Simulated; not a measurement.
# Cd vacancy in CdS: how the atoms around it move

A Cd vacancy in CdS, a crystal with space group F4̄3m: charge state −1, in a supercell of 35 atoms whose total spin moment was set to 1 μB. The atoms were relaxed with r²SCAN.

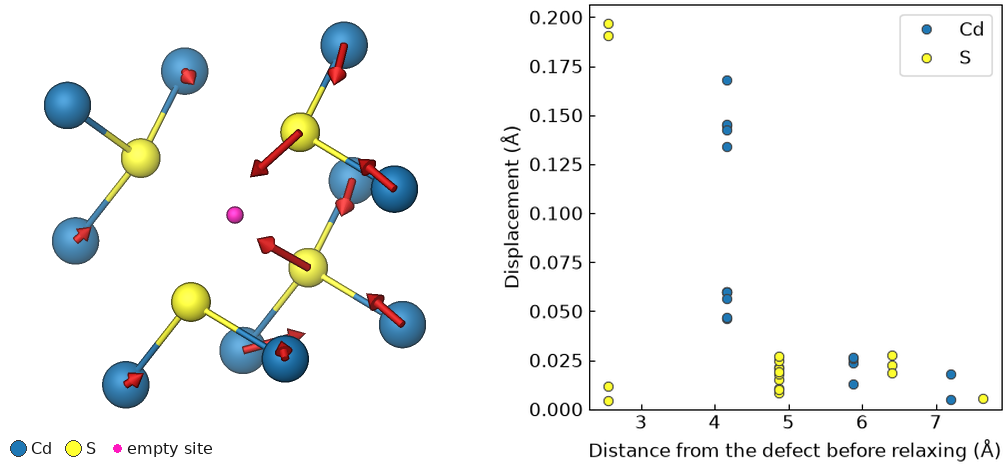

Left: the surroundings of the defect before relaxing, with arrows 8 times as long as the displacements. Right: how far each atom moves.

The nearest neighbours of the empty site are four S. Their distance from it shrinks from 2.55 to 2.45 Å on average. They don't all do so alike: afterwards they lie between 2.35 and 2.54 Å away. The largest displacement is 0.20 Å; beyond 4.2 Å, half the shortest distance between a defect and its periodic image, no atom moves by more than 0.05 Å.

Run time: 5.8 min on 4 threads of Arm Neoverse V2, shared host (relaxation of atoms, r2SCAN, spin-polarised, Cd17S18, 35 atoms, charge -1, k-mesh 1×1×1, cutoff 500 eV).
